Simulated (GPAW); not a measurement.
# Which line is the isotropic one? ¹³³Cs in CsYMnSe₃

CsYMnSe₃ in the orthorhombic space group Cmcm. Its Mn ions each carry a spin of 5/2, and some of their spin density reaches the other nuclei. That density was computed in GPAW with revPBE (U = 3.9 eV on Mn), relaxed atoms and all moments parallel, and scaled down to the polarisation that a field gives above the ordering temperature, as S(S + 1)/(T − θ), with θ set to zero, which leaves the size of the shifts rough. The spread of the sidebands comes from the dipole fields of the ions. The spectra are drawn for 11.7 T (65.8 MHz) and 298 K, with lines of a set width; real ones are often much broader and then run together.

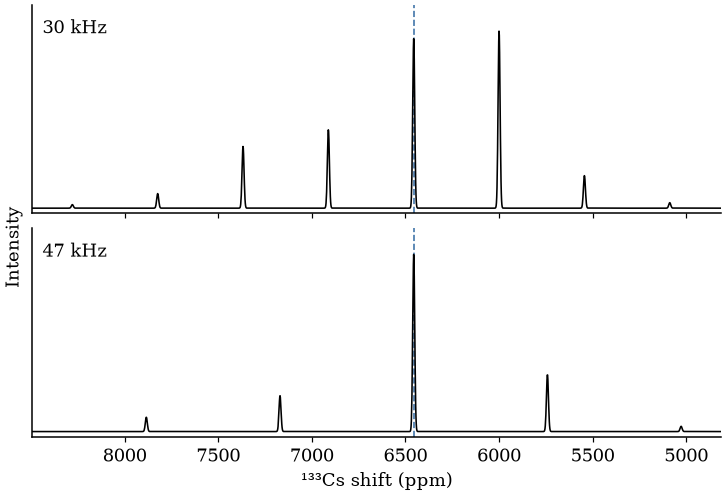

The isotropic line stands at 6456 ppm (dashed) in both spectra. All others are sidebands, 456 ppm apart at 30 kHz and 714 ppm at 47 kHz, so they move when the rate changes and give themselves away. At 30 kHz a sideband is even stronger than the isotropic line. Orbital shifts and those from an anisotropic g aren't included. Quadrupolar couplings are left out too. The run says nothing on whether this crystal structure is the stable one.

Cost of the run (GPAW, SCF, revPBE+U, spin-polarised, CsYMnSe3, 12 atoms, k-mesh 5×5×2, cutoff 500 eV): 6.2 min of wall time on 4 MPI ranks of Arm Neoverse V1, shared host.
